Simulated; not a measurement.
# Mode Grüneisen parameters of HgSe

HgSe (space group F4̄3m, No. 216); a = 6.063 Å. Phonons computed with LDA by linear response on a 4 × 4 × 4 mesh of wavevectors (a plane-wave cutoff of 420 eV and 12 × 12 × 12 k-points).

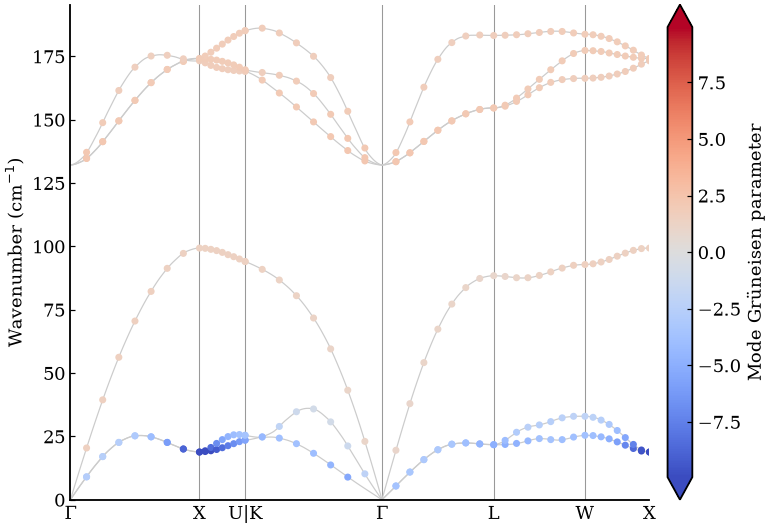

The Grüneisen parameter of a mode, −d ln ω / d ln V, tells how its frequency responds to a change of volume; here it comes from phonons at 98.5 and 101.5 % of the volume. Apart from Γ itself it runs on this path from −10.49 (at X, 18.8 cm⁻¹) to 2.32 (between Γ and K, about 12 % of the way from Γ, 134 cm⁻¹). 33 % of the points are negative: these modes stiffen as the crystal expands, and where they dominate, at low temperature, they can make it contract on heating.

The run (DFPT phonons, LDA, HgSe, 2 atoms, k-mesh 12×12×12, cutoff 420 eV, q-mesh 4×4×4) took 7.6 min on 4 threads of Arm Neoverse V1, shared host.
